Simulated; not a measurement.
# Which band structure is which?

WS₂ and WSe₂ in single layers of one structure, both from a PBE calculation by the program. They differ in one element alone, S and Se, which stand in one column of the periodic table. Each panel has its zero at its own valence-band top.

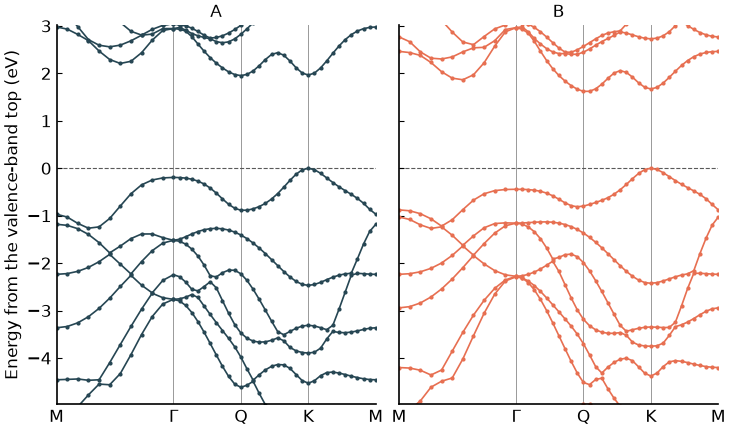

**Which panel shows which compound? The gap falls down the column in these runs.**

A is WS₂ and B is WSe₂.

```
compound  a (Å)  gap on the path (eV)      kind  valence top  conduction bottom
     WS₂   3.15                  1.95  indirect            K                  Q
    WSe₂   3.29                  1.62  indirect            K                  Q
```

Both gaps are indirect on this path. Spin–orbit coupling is left out, which matters most for the heaviest of them.

Measured cost of the runs behind these results (SCF and bands, PBE, 3 atoms, k-mesh 12×12×1, cutoff 1290 eV), on shared hosts:

| formula | hardware | wall time |
| --- | --- | --- |
| WS2 | 4 threads of Intel Xeon at 2.50GHz (Skylake/Cascade Lake) | 51 s |
| WSe2 | 4 threads of Intel Xeon at 2.60GHz (Ice Lake) | 16 s |
